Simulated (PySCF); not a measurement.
## Excited-state calculation, with input and output: AlH2SF

- system: AlH2SF
- method: TDDFT (CAM-B3LYP)/cc-pVDZ, RKS (PySCF 2.14.0)

The geometry comes from this level: PBE0-D4/def2-TZVP.

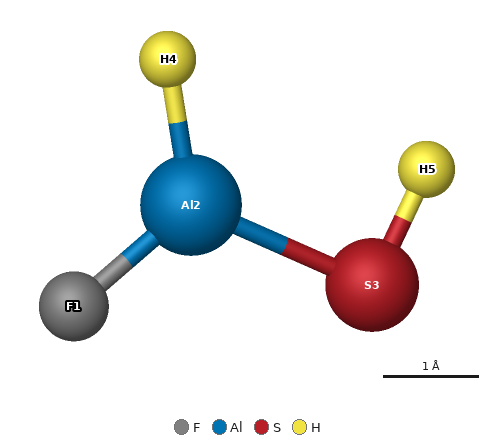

*The structure as given in the input (ball-and-stick view, seen at a tilt; atoms are numbered from 1 in the order of the input). Sticks mark near contacts.*

Bond lengths as drawn: Al–F 1.65 Å, Al–H 1.57 Å, Al–S 2.17 Å and H–S 1.35 Å.

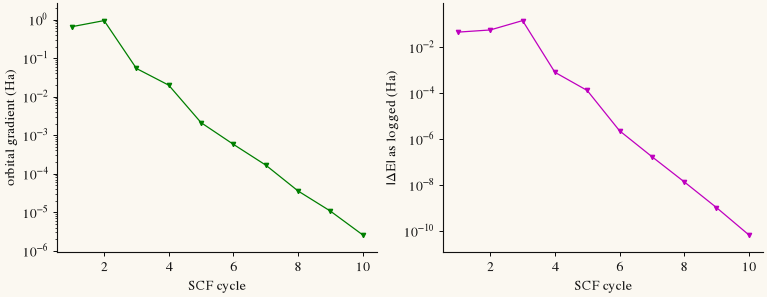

*Convergence of the self-consistent field: orbital gradient and size of the energy change against the SCF cycle.*

The residual falls almost steadily, with no more than small rises.

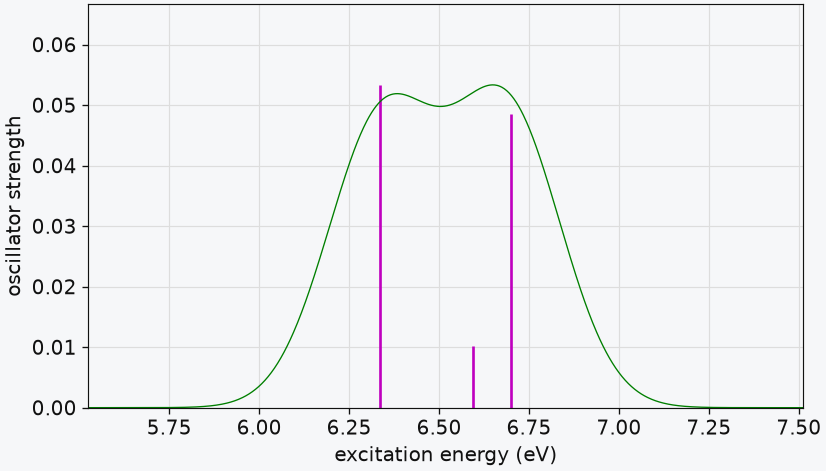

*Computed excitations as sticks (degenerate states added up, dark ones marked on the axis), with a Gaussian envelope of 0.35 eV full width at half maximum, scaled to the tallest.*

Of the 3 states the lowest lies at 6.34 eV (f = 0.053); the strongest line is at 6.34 eV, or 196 nm (f = 0.053).

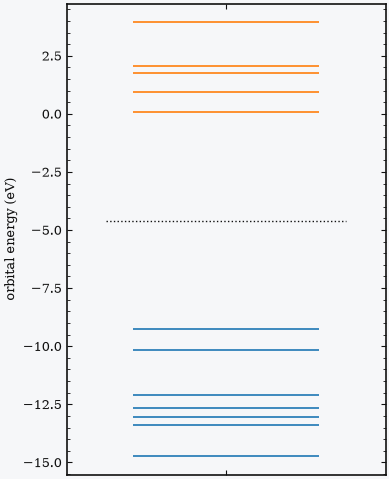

*Orbital energies near the frontier; the dotted line parts filled from empty levels, and levels within 0.02 eV of each other stand side by side.*

Highest filled −9.26 eV, lowest empty 0.06 eV, 9.32 eV apart.

These pictures come from the run below.

Input file (calc.py):
```python
# [F][AlH][SH]
from pyscf import gto, dft, tdscf

system = gto.M(
    atom=[
    ('F', (-1.203500, -1.535800, 0.877500)),
    ('Al', (-0.513900, -0.309100, 0.024800)),
    ('S', (1.536100, 0.182600, 0.533500)),
    ('H', (-1.341100, 0.430400, -1.085200)),
    ('H', (1.572300, 1.158200, -0.392100)),
],
    spin=0,
    verbose=4,
    max_memory=1860,
    basis='cc-pvdz',
)

mf = dft.RKS(system)
mf.xc = 'cam-b3lyp'
mf.conv_tol = 1e-10
mf.grids.level = 1
mf.kernel()
if not mf.converged:
    mf = mf.newton().run(mf.mo_coeff, mf.mo_occ)

etot = mf.e_tot
print('E = %.10f Eh' % etot)

td = mf.TDDFT()
td.nstates = 3
td.kernel()
td.analyze()
roots = td.e * 27.211386
osc = td.oscillator_strength()
print('state   eV      nm      f')
for i, (w, f) in enumerate(zip(roots, osc), 1):
    print('%3d %9.4f %8.1f %9.5f' % (i, w, 1239.842 / w, f))
```

Command:
```bash
OMP_NUM_THREADS=1 python calc.py
```

What the program printed:
```
PySCF version 2.14.0

[INPUT] num. atoms = 5
[INPUT] num. electrons = 40
[INPUT] charge = 0
[INPUT] spin (= nelec alpha-beta = 2S) = 0
[INPUT] symmetry False subgroup None
[INPUT] Mole.unit = angstrom
[INPUT] Symbol           X                Y                Z      unit          X                Y                Z       unit  Magmom
[INPUT]  1 F     -1.203500000000  -1.535800000000   0.877500000000 AA   -2.274285390914  -2.902241382107   1.658234674306 Bohr   0.0
[INPUT]  2 Al    -0.513900000000  -0.309100000000   0.024800000000 AA   -0.971130255414  -0.584114345103   0.046865207889 Bohr   0.0
[INPUT]  3 S      1.536100000000   0.182600000000   0.533500000000 AA    2.902808299944   0.345063990346   1.008168887455 Bohr   0.0
[INPUT]  4 H     -1.341100000000   0.430400000000  -1.085200000000 AA   -2.534311705654   0.813338124013  -2.050730790378 Bohr   0.0
[INPUT]  5 H      1.572300000000   1.158200000000  -0.392100000000 AA    2.971216385654   2.188680797471  -0.740961613442 Bohr   0.0

nuclear repulsion = 130.763162075413
number of shells = 21
number of NR pGTOs = 122
number of NR cGTOs = 60
basis = cc-pvdz
ecp = {}

******** <class 'pyscf.dft.rks.RKS'> ********
method = RKS
initial guess = minao
damping factor = 0
level_shift factor = 0
DIIS = <class 'pyscf.scf.diis.CDIIS'>
diis_start_cycle = 1
diis_space = 8
diis_damp = 0
SCF conv_tol = 1e-10
SCF conv_tol_grad = None
SCF max_cycles = 50
direct_scf = True
direct_scf_tol = 1e-13
XC library pyscf.dft.libxc version 7.0.0
    S. Lehtola, C. Steigemann, M. J.T. Oliveira, and M. A.L. Marques.,  SoftwareX 7, 1–5 (2018)
XC functionals = cam-b3lyp
    T. Yanai, D. P. Tew, and N. C. Handy.,  Chem. Phys. Lett. 393, 51 (2004)
radial grids:
    Treutler-Ahlrichs [JCP 102, 346 (1995); DOI:10.1063/1.469408] (M4) radial grids

becke partition: Becke, JCP 88, 2547 (1988); DOI:10.1063/1.454033
pruning grids: <function nwchem_prune>
grids dens level: 1
symmetrized grids: False
atomic radii adjust function: <function treutler_atomic_radii_adjust>
small_rho_cutoff = 0
Set gradient conv threshold to 1e-05
Initial guess from minao.
tot grids = 22912
init E= -741.718425081544
  HOMO = -0.335694220436249  LUMO = -0.0301856447147792  gap/eV = 8.31331
cycle= 1 E= -741.672807964239  delta_E= 0.0456  |g|= 0.653  |ddm|= 1.65
  HOMO = -0.304430863283877  LUMO = -0.00570709693726323  gap/eV = 8.12869
cycle= 2 E= -741.616067053427  delta_E= 0.0567  |g|= 0.941  |ddm|= 0.976
  HOMO = -0.331998770643932  LUMO = -0.00216407548996633  gap/eV = 8.97526
cycle= 3 E= -741.761326570152  delta_E= -0.145  |g|= 0.0538  |ddm|= 0.518
  HOMO = -0.34415827087696  LUMO = 0.0022305428432281  gap/eV = 9.42572
cycle= 4 E= -741.762139078376  delta_E= -0.000813  |g|= 0.0198  |ddm|= 0.0686
  HOMO = -0.339687976403774  LUMO = 0.002479375670152  gap/eV = 9.31085
cycle= 5 E= -741.762269919139  delta_E= -0.000131  |g|= 0.00211  |ddm|= 0.0225
  HOMO = -0.340202296813413  LUMO = 0.00235705724223134  gap/eV = 9.32151
cycle= 6 E= -741.762272229817  delta_E= -2.31e-06  |g|= 0.000578  |ddm|= 0.00375
  HOMO = -0.340094022323684  LUMO = 0.00234742504842833  gap/eV = 9.31831
cycle= 7 E= -741.762272402997  delta_E= -1.73e-07  |g|= 0.000167  |ddm|= 0.000862
  HOMO = -0.340113846363197  LUMO = 0.00234663790113299  gap/eV = 9.31882
cycle= 8 E= -741.762272416846  delta_E= -1.38e-08  |g|= 3.56e-05  |ddm|= 0.000258
  HOMO = -0.340120975776114  LUMO = 0.0023433639061281  gap/eV = 9.31893
cycle= 9 E= -741.762272417882  delta_E= -1.04e-09  |g|= 1.07e-05  |ddm|= 8.29e-05
  HOMO = -0.34011985013836  LUMO = 0.00234493349909703  gap/eV = 9.31894
cycle= 10 E= -741.762272417949  delta_E= -6.75e-11  |g|= 2.58e-06  |ddm|= 2e-05
  HOMO = -0.340120082144792  LUMO = 0.00234456437350072  gap/eV = 9.31894
Extra cycle  E= -741.762272417953  delta_E= -3.52e-12  |g|= 1.96e-06  |ddm|= 4.29e-06
converged SCF energy = -741.762272417953
E = -741.7622724180 Eh

******** <class 'pyscf.tdscf.rks.TDDFT'> for <class 'pyscf.dft.rks.RKS'> ********
nstates = 3 singlet
deg_eia_thresh = 1.000e-03
wfnsym = None
conv_tol = 1e-05
eigh lindep = 1e-12
eigh level_shift = 0
eigh max_cycle = 100

Excitation energies (eV)
[6.33714222 6.59537762 6.70061468]

** Singlet excitation energies and oscillator strengths **
      19 -> 22       -0.13468
      20 -> 21       -0.68156
      19 -> 21       -0.53925
      20 -> 22        0.40618
      20 -> 23        0.18380
      19 -> 21        0.44169
      20 -> 22        0.53144
      20 -> 23        0.13276

** Transition electric dipole moments (AU) **
state          X           Y           Z        Dip. S.      Osc.
  1         0.5486      0.1902      0.0798      0.3435      0.0533
  2        -0.0810      0.1648      0.1703      0.0627      0.0101
  3        -0.1777      0.3572      0.3697      0.2958      0.0486

** Transition velocity dipole moments (imaginary part, AU) **
state          X           Y           Z        Dip. S.      Osc.
  1         0.1004      0.0388      0.0108      0.0117      0.0335
  2        -0.0212      0.0430      0.0444      0.0043      0.0118
  3        -0.0418      0.0840      0.0870      0.0164      0.0443

** Transition magnetic dipole moments (imaginary part, AU) **
state          X           Y           Z
  1        -0.0273      0.0532      0.0574
  2         0.2123      0.9789     -0.8428
  3        -0.5587     -0.5013      0.2152
state   eV      nm      f
  1    6.3371    195.6   0.05334
  2    6.5954    188.0   0.01013
  3    6.7006    185.0   0.04857
```

Results in brief:

```json
{"quantity": "outcome", "value": "converged"}
{"quantity": "total energy", "value": "−741.762272 hartree"}
{"quantity": "basis functions", "value": "60"}
{"quantity": "HOMO", "value": "−9.26 eV"}
{"quantity": "LUMO", "value": "0.06 eV"}
{"quantity": "dipole moment", "value": "2.07 D"}
{"quantity": "lowest excitation", "value": "6.34 eV"}
{"quantity": "hardware", "value": "1 thread of Arm Neoverse V2, 24 GiB of memory available, shared host"}
{"quantity": "wall time", "value": "28 s"}
{"quantity": "peak memory", "value": "0.25 GiB"}
```
